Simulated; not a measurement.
# PbF2 (Fluorocronite): the cost of one run

Computed with an electronic-structure code (DFT PBEsol, all-electron LAPW, scalar-relativistic unless said, unless a step's input says otherwise).

The COD entry's cell or inner coordinates are ideal or old and differ from later refinements, so a difference from it is no clean test against experiment.

### 1 Starting point

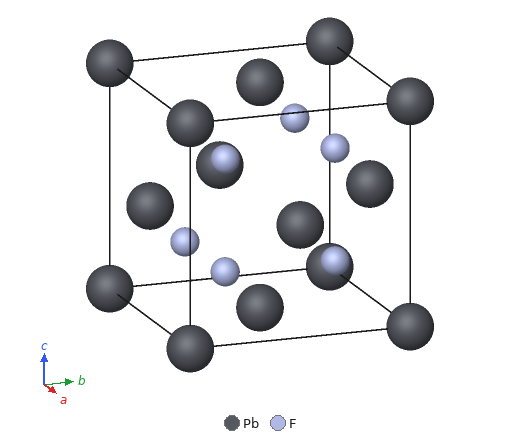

The starting structure, seen slightly off an axis (lead dark grey, fluorine light blue). Atoms on the faces are drawn again on the opposite ones. The cell drawn here is the conventional one.

As a file:

```
CELL_PARAMETERS angstrom
2.94934 2.94934 0.00000
-2.94934 2.94934 0.00000
0.00000 2.94934 2.94934
ATOMIC_POSITIONS crystal
Pb 0.00000 0.00000 0.00000
F 0.25000 0.75000 0.50000
F 0.75000 0.25000 0.50000
```

Cartesian axes are those of the input's lattice vectors. The structure goes back to a database entry.

### 2 Reference run, fine mesh, LAPW

The input, input.yaml:

```yaml
crystal:
  lattice:
    - [2.94933659215, 2.94933659215, 0.0]
    - [-2.94933659215, 2.94933659215, 0.0]
    - [0.0, 2.94933659215, 2.94933659215]
  atoms:
    - { symbol: Pb, position: [0.0, 0.0, 0.0] }
    - { symbol: F, position: [0.25, 0.75, 0.5] }
    - { symbol: F, position: [0.75, 0.25, 0.5] }
kpoints:
  mp_grid: { grid: [8, 8, 8] }
scf:
  occupations: { method: fixed }
hamiltonian:
  xc: pbesol
  pseudopotentials: { kind: all_electron, lapw: { basis_error: 0.001 } }
output:
  forces: true
  stress: true
  eigenvalues: true
  eigenstates:
    nscf_kmesh: { grid: [12, 12, 12] }
    de_dk: true
    e_range: [-9, 14.30547720426]
checkpoint:
  write: ck
  write_wavefunctions: false
```

Launch:

```console
$ dft run input.yaml --threads 1 --pin off --max-ram 3072MiB --backend cpu --events-out ev --progress --plain --runs-dir out
```

What time and memory should one allow on 1 thread of Arm Neoverse N1, shared host?

About 56 s, with a peak of 0.34 GiB.
